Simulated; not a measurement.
# The crystal structure of EuMn₂P₂

EuMn₂P₂ in the trigonal space group P3̄m1, a = 3.692 Å and c = 6.663 Å. This is the relaxed structure, by LDA.

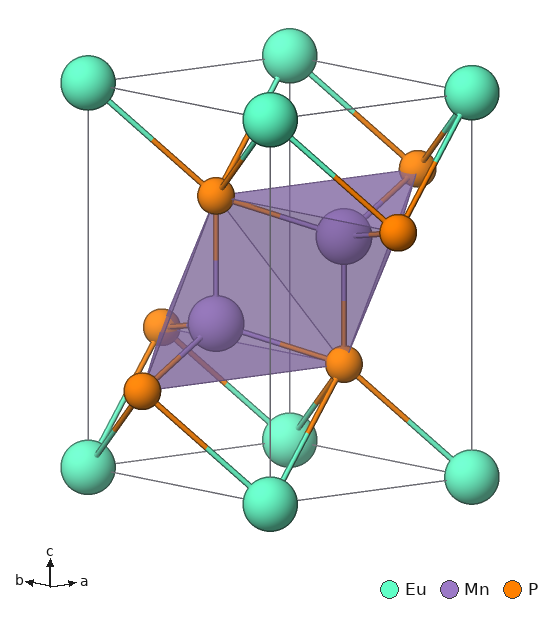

The Mn atoms sit inside the shaded polyhedra. The frame is the conventional cell. Atoms beyond the cell are drawn where they complete the neighbours of those inside.

Around each Eu lie six P, at the corners of a distorted octahedron, 2.86 Å away. Around each Mn lie four P, at the corners of a tetrahedron, 2.21–2.23 Å away. The EuP₆ octahedra share edges with one another. The MnP₄ tetrahedra share edges and corners with one another. Each P is bound to three Eu and four Mn. The bonds link all atoms into one three-dimensional net.

With 1 formula unit in a cell of 78.6 Å³ the density is 6.84 g/cm³.

The run (cell relaxation, LDA, spin-polarised, EuMn2P2, 5 atoms, k-mesh 12×12×6, cutoff 420 eV) took 81 s on 8 threads of Arm Neoverse V1, shared host.
